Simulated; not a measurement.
**Single-point calculation, with input and output: CH$_{6}$OSn**

CH$_{6}$OSn, computed with RKS PBE0-D4/def2-TZVPP.

The geometry is a transition state. The geometry comes from this level: PBE0-D4/def2-TZVP.

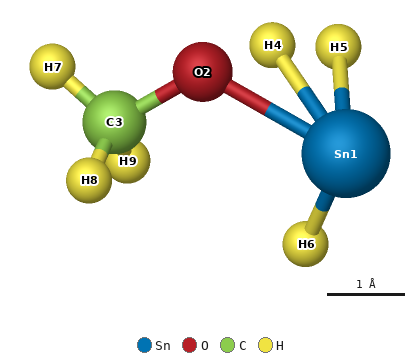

Fig. 1: The structure as given in the input (ball-and-stick view, seen at a tilt; atoms are numbered from 1 in the order of the input). Sticks mark near contacts. Bond lengths as drawn: C–H 1.09 to 1.10 Å, C–O 1.40 Å, H–Sn 1.78 to 2.07 Å and O–Sn 2.16 Å.

Input file:
```yaml
crystal:
  periodic: [false, false, false]
  atoms:
    - {symbol: Sn, position_ang: [-1.854272, -0.063559, 0.851494]}
    - {symbol: O, position_ang: [-0.254135, 0.763267, -0.347340]}
    - {symbol: C, position_ang: [0.667507, -0.080522, -0.988141]}
    - {symbol: H, position_ang: [-0.069573, 0.948512, 0.987803]}
    - {symbol: H, position_ang: [-0.351078, 0.907894, 1.888045]}
    - {symbol: H, position_ang: [-0.906208, -1.545695, 1.125173]}
    - {symbol: H, position_ang: [1.450402, 0.524524, -1.456822]}
    - {symbol: H, position_ang: [0.179082, -0.671534, -1.773555]}
    - {symbol: H, position_ang: [1.138377, -0.782887, -0.286759]}
basis:
  gaussian: {orbitals: def2-TZVPP}
hamiltonian: {xc: pbe0, dispersion: d4}
output: {orbitals: {seedname: orbitals}}
```

Run on 4 threads of Intel Xeon, 31 GiB of memory available, shared host.

Run as:
```bash
dft run in.yaml --threads 4 --pin off --events-out ev --progress --plain --max-ram 9574MiB
```

The program's output:
```
Functional definition: PBE0
  name "PBE0"
  cite "Adamo & Barone, J. Chem. Phys. 110, 6158 (1999) doi:10.1063/1.478522"
  cite "Perdew, Burke & Ernzerhof, Phys. Rev. Lett. 77, 3865 (1996) doi:10.1103/PhysRevLett.77.3865"
  parent pbe
  parameter a = 0.25
  parameter kappa = 0.804
  parameter beta = 0.06672455060314922
  exchange = (1 - a)*pbe_x(kappa = kappa, mu = beta*pi^2/3) + a*exact_x
  correlation = pbe_c(beta = beta)
1146 factors; their error is unknown
mean field evaluation 1: about -9003.2484 eV, gradient 5.4e1 eV
mean field evaluation 2: about -8951.6474 eV, gradient 1.5e2 eV
mean field evaluation 4: about -9009.1368 eV, gradient 1.1e1 eV
mean field evaluation 8: about -9009.3395 eV, gradient 1.5e-1 eV
mean field evaluation 16: about -9009.4168 eV, gradient 3.0e-4 eV
mean field -9009.41681353 eV, -331.0899610952 hartree, gradient 4.9e-5 eV, S^2 0.000000; 0 other end points of the search recorded, 0 dependent functions left out
reference -9009.41684775 eV, -331.0899623528 hartree; 21, 21 occupied and 175, 175 virtual orbitals, 1146 factors
Total energy: -9009.55053877 eV, -331.0948754070 hartree
```

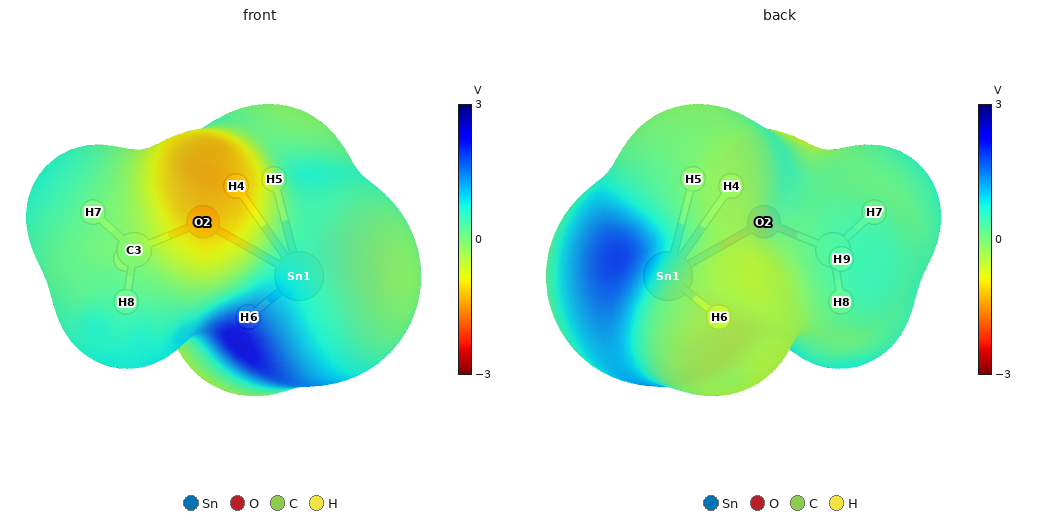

Fig. 2: The electrostatic potential painted on the density surface at 0.002 e/bohr³, seen at a tilt and from behind; the colour scale runs from red (negative) to blue (positive).

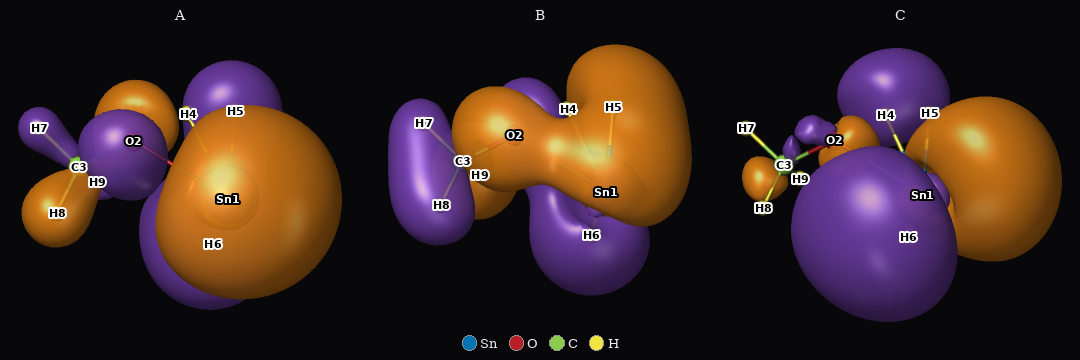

Fig. 3: Three frontier orbitals at ±0.06 Å⁻³ᐟ² (orange and purple are the two phases). B is the HOMO−1 (−7.67 eV). It lies mainly on O2 (35 %), Sn1 (20 %), H5 (15 %), H6 (10 %) and C3 (10 %). A is the HOMO (−6.70 eV). By Hirshfeld shares it lies mainly on Sn1 (55 %), H6 (15 %) and O2 (15 %). C is the LUMO (−1.96 eV). It lies mainly on Sn1 (80 %). The HOMO–LUMO gap is 4.74 eV between the orbital energies.

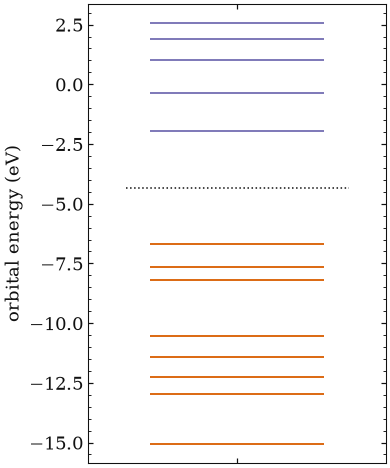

Fig. 4: Orbital energies near the frontier; the dotted line parts filled from empty levels, and levels within 0.02 eV of each other stand side by side. Highest filled −6.70 eV, lowest empty −1.96 eV, 4.74 eV apart.

Results in brief:

| quantity | value |
| --- | --- |
| outcome | converged |
| total energy | −9009.5505 eV |
| mean-field energy | −9009.4168 eV |
| dispersion energy | −0.1337 eV |
| SCF solution under orbital rotations | stable |
| HOMO | −6.70 eV |
| LUMO | −1.96 eV |
| wall time | 0.95 s (CPU time 3.2 s) |
| peak memory | 0.38 GiB |
